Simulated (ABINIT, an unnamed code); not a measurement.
# CsCl (Pm-3m): the LO frequency by hand

Aim: work out the LO frequency and the static dielectric constant of CsCl (Pm-3m) from one linear-response run, then check them.

Program: ABINIT 10.8.3. Level of theory: DFT LDA, scalar-relativistic, plane waves, PseudoDojo norm-conserving pseudopotentials. Results are calculated unless marked as measured.

### Step 1. Set-up

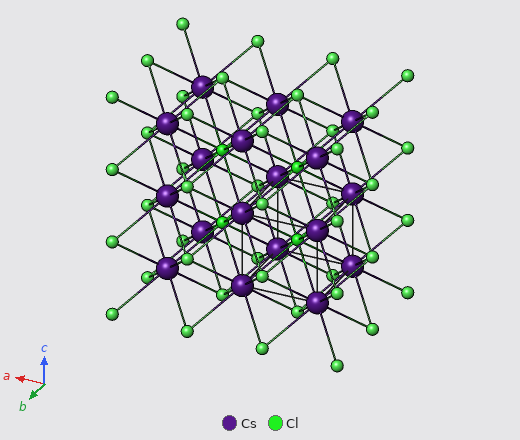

Start, viewed from a free direction; caesium purple, chlorine green. 2×1×2 cells are drawn. Some periodic images of atoms are drawn too.

As a file:

```xyz
2
Lattice="3.9680 0.0000 0.0000 0.0000 3.9680 0.0000 0.0000 0.0000 3.9680" Properties=species:S:1:pos:R:3 pbc="T T T"
Cs    0.0000    0.0000    0.0000
Cl    1.9840    1.9840    1.9840
```

This is the cell after its relaxation at this level of theory, not the database cell from which that began.

### Step 2. What the response run gave

A linear-response run on the relaxed cell, with the response to an electric field; only its zone-centre results are used. Cutoff 24 Ha, k mesh 6×6×6 with shifts.

Numbers of over 12 decimals in the logs are rounded to 6 here.

Log:

```text
[banners, grids, parts of the stress and lines that vanish by symmetry left out]
- input  file    -> dfpt_gamma.abi
- output file    -> dfpt_gamma.abo
- root for input  files -> dfpt_gammai
[...]
DATASET    1 : space group Pm -3 m (#221); Bravais cP (primitive cubic)
[...]
nfft =       46656          nkpt =         108
[...]
DATASET    2 : space group Pm -3 m (#221); Bravais cP (primitive cubic)
[...]
nfft =       46656          nkpt =         108
[...]
DATASET    3 : space group Pm -3 m (#221); Bravais cP (primitive cubic)
[...]
mpw =        2397          nfft =       46656          nkpt =         108
[...]
== DATASET  1 ==================================================================
[...]
cutoff_energies: {ecut:  24.0, pawecutdg:  -1.0, }
[...]
- 17.00000   7.00000  180309                  znucl, zion, pspdat
[...]
Perturbation : derivative vs k along direction   1
[...]
-ETOT  1  -11.747851218543     -1.175E+01 3.673E-02 0.000E+00
 ETOT  2  -11.761931062555     -1.408E-02 3.076E-04 0.000E+00
 ETOT  3  -11.762292725962     -3.617E-04 1.415E-05 0.000E+00
 ETOT  4  -11.762305526576     -1.280E-05 4.861E-07 0.000E+00
 ETOT  5  -11.762306010218     -4.836E-07 2.985E-08 0.000E+00
[...]
At SCF step   15   max residual=  1.00E-20 < tolwfr=  1.00E-20 =>converged.
[...]
Perturbation : derivative vs k along direction   2
[...]
-ETOT  1  -11.747896432692     -1.175E+01 3.444E-02 0.000E+00
[...]
At SCF step   15   max residual=  1.00E-20 < tolwfr=  1.00E-20 =>converged.
[...]
Perturbation : derivative vs k along direction   3
[...]
-ETOT  1  -11.747851219066     -1.175E+01 3.673E-02 0.000E+00
[...]
At SCF step   15   max residual=  1.00E-20 < tolwfr=  1.00E-20 =>converged.
[...]
1        1       1.0663672397   -0.0000000000
     1        2       0.0000000000    0.0000000000
     1        3       0.0000000000    0.0000000000
     2        1       0.0000000000    0.0000000000
     2        2       1.0663672397   -0.0000000000
     2        3       0.0000000000    0.0000000000
     3        1       0.0000000000    0.0000000000
     3        2       0.0000000000    0.0000000000
     3        3       1.0663672396   -0.0000000000
[...]
== DATASET  2 ==================================================================
[...]
cutoff_energies: {ecut:  24.0, pawecutdg:  -1.0, }
[...]
Perturbation : displacement of atom   1   along direction   1
[...]
1    4   1    4         3.1615198698        -0.0000000000
   1    4   2    4        -0.0000000000        -0.0000000000
   1    4   3    4        -0.0000000000        -0.0000000000
   2    4   1    4        -0.0000000000        -0.0000000000
   2    4   2    4         3.1615198698        -0.0000000000
   2    4   3    4        -0.0000000000        -0.0000000000
   3    4   1    4        -0.0000000000        -0.0000000000
   3    4   2    4        -0.0000000000        -0.0000000000
   3    4   3    4         3.1615198698        -0.0000000000
  Effective charges, in cartesian coordinates,
[...]
1    1   1    4         1.3518791690         0.0000000000
   2    1   1    4         0.0000000000         0.0000000000
   3    1   1    4         0.0000000000         0.0000000000
   1    2   1    4        -1.3518290735         0.0000000000
   2    2   1    4         0.0000000000         0.0000000000
[...]
Effective charges, in cartesian coordinates,
[...]
2    4   1    2         0.0000000000         0.0000000000
   3    4   1    2         0.0000000000         0.0000000000
   1    4   2    2         0.0000000000         0.0000000000
   2    4   2    2        -1.3518289390         0.0000000000
   3    4   2    2         0.0000000000         0.0000000000
   1    4   3    2         0.0000000000         0.0000000000
   2    4   3    2         0.0000000000         0.0000000000
   3    4   3    2        -1.3518289390         0.0000000000
  Phonon wavevector (reduced coordinates) :  0.00000  0.00000  0.00000
 Phonon energies in Hartree :
[...]
Phonon frequencies in cm-1    :
-  2.873808E-01  2.873810E-01  2.873814E-01  1.115762E+02  1.115762E+02
-  1.115762E+02
  Phonon at Gamma, with non-analyticity in the
[...]
Phonon energies in Hartree :
[...]
Phonon frequencies in cm-1    :
-  2.873808E-01  2.873810E-01  2.873908E-01  1.115762E+02  1.115762E+02
-  1.694589E+02
  Phonon at Gamma, with non-analyticity in the
[...]
Phonon energies in Hartree :
[...]
Phonon frequencies in cm-1    :
-  2.873808E-01  2.873814E-01  2.873904E-01  1.115762E+02  1.115762E+02
-  1.694589E+02
  Phonon at Gamma, with non-analyticity in the
[...]
Phonon energies in Hartree :
[...]
Phonon frequencies in cm-1    :
-  2.873810E-01  2.873814E-01  2.873902E-01  1.115762E+02  1.115762E+02
-  1.694589E+02
[...]
== DATASET  3 ==================================================================
[...]
cutoff_energies: {ecut:  24.0, pawecutdg:  -1.0, }
[...]
1          1       -0.000000000       -0.000000000       -0.000000000
[...]
1          2       -0.000000000       -0.000000000       -0.000000000
[...]
1          3       -0.000000000       -0.000000000       -0.000000000
[...]
2          1       -0.000000000       -0.000000000       -0.000000000
[...]
2          2       -0.000000000       -0.000000000       -0.000000000
[...]
2          3       -0.000000000       -0.000000000       -0.000000000
[...]
strten2     0.0000000000E+00  0.0000000000E+00  0.0000000000E+00
           strten3     0.0000000000E+00  0.0000000000E+00  0.0000000000E+00
================================================================================
```

| quantity | value |
| --- | --- |
| cell volume Ω (Å³) | 62.475 |
| mass of Cs (u) | 132.905 |
| mass of Cl (u) | 35.450 |
| Born charge of Cs, raw (e) | 1.352 |
| Born charge of Cl, raw (e) | -1.352 |
| ε∞ | 3.162 |
| ω(TO) after the sum rule (cm⁻¹) | 111.6 |

### Step 3. The calculation

The charges must sum to zero over the cell; taking off their mean, 0.000 e, leaves Z* = 1.352 e on Cs. In the polar mode Cs moves against Cl, so the reduced mass is μ = 132.91 × 35.45 / 168.36 = 27.985 u.

A longitudinal wave builds up a field that adds to the restoring force: ω(LO)² = ω(TO)² + 4π Z*² / (μ Ω ε∞), in Hartree atomic units. With μ = 51014 electron masses and Ω = 421.61 bohr³ the second term is 3.3773e-07 Ha², or 16268 cm⁻² (1 Ha = 219474.6 cm⁻¹).

So ω(LO) = √(12448 + 16268) = 169.5 cm⁻¹, and by the Lyddane-Sachs-Teller relation ε₀ = ε∞ (ω(LO)/ω(TO))² = 7.29.

### Step 4. Check against the program

The analysis program adds the same non-analytic term to the full matrix.

Log:

```text
[banners, grids, parts of the stress and lines that vanish by symmetry left out]
-outvars_anaddb: echo values of input variables ----------------------

 Flags :
[...]
Dielectric Tensor and Effective Charges
[...]
Effective charge tensors after
[...]
1          1       -0.000000000       -0.000000000       -0.000000000
[...]
1          2       -0.000000000       -0.000000000       -0.000000000
[...]
1          3       -0.000000000       -0.000000000       -0.000000000
[...]
2          1       -0.000000000       -0.000000000       -0.000000000
[...]
2          2       -0.000000000       -0.000000000       -0.000000000
[...]
2          3       -0.000000000       -0.000000000       -0.000000000
[...]
Phonon wavevector (reduced coordinates) :  0.00000  0.00000  0.00000
 Phonon energies in Hartree :
[...]
Phonon energies in meV     :
-  0.000000E+00  0.000000E+00  0.000000E+00  1.383352E+01  1.383352E+01
-  1.383352E+01
 Phonon frequencies in cm-1    :
-  0.000000E+00  0.000000E+00  0.000000E+00  1.115748E+02  1.115748E+02
-  1.115748E+02
 Phonon frequencies in Thz     :
-  0.000000E+00  0.000000E+00  0.000000E+00  3.344929E+00  3.344929E+00
-  3.344929E+00
 Phonon energies in Kelvin  :
-  0.000000E+00  0.000000E+00  0.000000E+00  1.605313E+02  1.605313E+02
-  1.605313E+02
[...]
-  1  0.00000000E+00  0.00000000E+00  1.80510664E-03
-     0.00000000E+00  0.00000000E+00  0.00000000E+00
-  2  0.00000000E+00  0.00000000E+00  1.80510740E-03
-     0.00000000E+00  0.00000000E+00  0.00000000E+00
[...]
-  1  0.00000000E+00  1.80510664E-03  0.00000000E+00
-     0.00000000E+00  0.00000000E+00  0.00000000E+00
-  2  0.00000000E+00  1.80510740E-03  0.00000000E+00
-     0.00000000E+00  0.00000000E+00  0.00000000E+00
[...]
-  1  1.80510664E-03  0.00000000E+00  0.00000000E+00
-     0.00000000E+00  0.00000000E+00  0.00000000E+00
-  2  1.80510740E-03  0.00000000E+00  0.00000000E+00
-     0.00000000E+00  0.00000000E+00  0.00000000E+00
[...]
-  1  0.00000000E+00  0.00000000E+00  9.32301410E-04
-     0.00000000E+00  0.00000000E+00  0.00000000E+00
-  2  0.00000000E+00  0.00000000E+00 -3.49501922E-03
-     0.00000000E+00  0.00000000E+00  0.00000000E+00
[...]
-  1  0.00000000E+00 -9.32301410E-04  0.00000000E+00
-     0.00000000E+00  0.00000000E+00  0.00000000E+00
-  2  0.00000000E+00  3.49501922E-03  0.00000000E+00
-     0.00000000E+00  0.00000000E+00  0.00000000E+00
[...]
-  1  9.32301410E-04  0.00000000E+00  0.00000000E+00
-     0.00000000E+00  0.00000000E+00  0.00000000E+00
-  2 -3.49501922E-03  0.00000000E+00  0.00000000E+00
[...]
-  2.101024E+01
 Phonon frequencies in cm-1    :
-  0.000000E+00  0.000000E+00  0.000000E+00  1.115748E+02  1.115748E+02
-  1.694590E+02
 Phonon frequencies in Thz     :
-  0.000000E+00  0.000000E+00  0.000000E+00  3.344929E+00  3.344929E+00
-  5.080252E+00
 Phonon energies in Kelvin  :
-  0.000000E+00  0.000000E+00  0.000000E+00  1.605313E+02  1.605313E+02
-  2.438137E+02
[...]
-  1  0.00000000E+00  0.00000000E+00  1.80510664E-03
[...]
-  2  0.00000000E+00  0.00000000E+00  1.80510740E-03
[...]
Phonon at Gamma, with non-analyticity in the
[...]
Phonon energies in Hartree :
[...]
Phonon energies in meV     :
-  0.000000E+00  0.000000E+00  0.000000E+00  1.383352E+01  1.383352E+01
-  2.101024E+01
 Phonon frequencies in cm-1    :
-  0.000000E+00  0.000000E+00  0.000000E+00  1.115748E+02  1.115748E+02
-  1.694590E+02
 Phonon frequencies in Thz     :
-  0.000000E+00  0.000000E+00  0.000000E+00  3.344929E+00  3.344929E+00
-  5.080252E+00
 Phonon energies in Kelvin  :
-  0.000000E+00  0.000000E+00  0.000000E+00  1.605313E+02  1.605313E+02
-  2.438137E+02
[...]
Phonon at Gamma, with non-analyticity in the
[...]
Phonon energies in Hartree :
[...]
Phonon energies in meV     :
-  0.000000E+00  0.000000E+00  0.000000E+00  1.383352E+01  1.383352E+01
-  2.101024E+01
 Phonon frequencies in cm-1    :
-  0.000000E+00  0.000000E+00  0.000000E+00  1.115748E+02  1.115748E+02
-  1.694590E+02
 Phonon frequencies in Thz     :
-  0.000000E+00  0.000000E+00  0.000000E+00  3.344929E+00  3.344929E+00
-  5.080252E+00
 Phonon energies in Kelvin  :
-  0.000000E+00  0.000000E+00  0.000000E+00  1.605313E+02  1.605313E+02
-  2.438137E+02
[...]
-  1  4.66601958E-07 -1.80510609E-03 -1.37588234E-06
[...]
-  2  4.66744726E-07 -1.80510670E-03 -1.37574035E-06
[...]
-  1  1.80510658E-03  4.66393602E-07  3.52334596E-07
[...]
-  2  1.80510719E-03  4.66251232E-07  3.52192178E-07
[...]
-  1  1.01418669E-04  6.02650176E-04 -7.04068845E-04
[...]
-  2 -3.80199142E-04 -2.25921996E-03  2.63941910E-03
[...]
-  1  7.54434579E-04 -4.65048433E-04 -2.89386146E-04
[...]
-  2 -2.82823058E-03  1.74337740E-03  1.08485317E-03
[...]
-         0.000000000       0.000000000       0.000000000
-         0.000000000       0.000000000       0.000000000
[...]
-         0.000000000       0.000000000       0.000000000
-         0.000000000       0.000000000       0.000000000
-         0.000000000       0.000000000       0.000000000
[...]
-         0.000000000       0.000000000       0.000000000
-         0.000000000       0.000000000       0.000000000
-         0.000000000       0.000000000       0.000000000
[...]
Direction                     Dielectric constant
[...]
0.00000   0.00000   1.00000      7.29277098
   1.00000   1.00000   1.00000      7.29277098
-
```

```
    quantity  by hand  program
ω(LO) (cm⁻¹)    169.5    169.5
          ε₀     7.29     7.29
```

### Step 5. Results

* TO mode: 111.6 cm⁻¹
* LO mode: 169.5 cm⁻¹
* static dielectric constant: 7.293

What this shows: The LO mode of CsCl (Pm-3m) lies at 169 cm⁻¹, 58 cm⁻¹ above the TO mode; the formula meets the program within 0.1 cm⁻¹, as it must for a cubic crystal with one polar mode. ω(LO)² − ω(TO)² goes with Z*²/ε∞: an error of 5 % in ε∞ would move the LO mode by 2.3 cm⁻¹, and semilocal functionals tend to overestimate ε∞. These are harmonic values at zero temperature, at the volume of this functional, for the structure held cubic; stability elsewhere in the zone is no part of this calculation.

Wall times in the study that this comes from, which may hold more runs than are used here (ABINIT, LDA, CsCl, 2 atoms, k-mesh 6×6×6, cutoff 24 Ha), on shared hosts:

| run | hardware | wall time |
| --- | --- | --- |
| single point | 2 MPI ranks of Arm Neoverse N1 | 9.6 s |
| zone-centre linear response | 2 MPI ranks of Arm Neoverse N1 | 9.7 min |
| zone-centre analysis | 1 thread of Arm Neoverse N1 | 1.3 s |

Each time is that of one step. Some steps read the files of earlier runs, which need not all be listed here.

[Host names and launcher messages were left out of these logs when they were recorded.]

[Logs are printed without paths, hosts, clocks, repeated set-up lines and the standing remarks that a program may print on its own settings, such as how far it seeks lower states.]

[Hosts, paths, dates, database ids (printed as entryN), source tags and the programs' standing remarks are cut or masked in the printed files.]
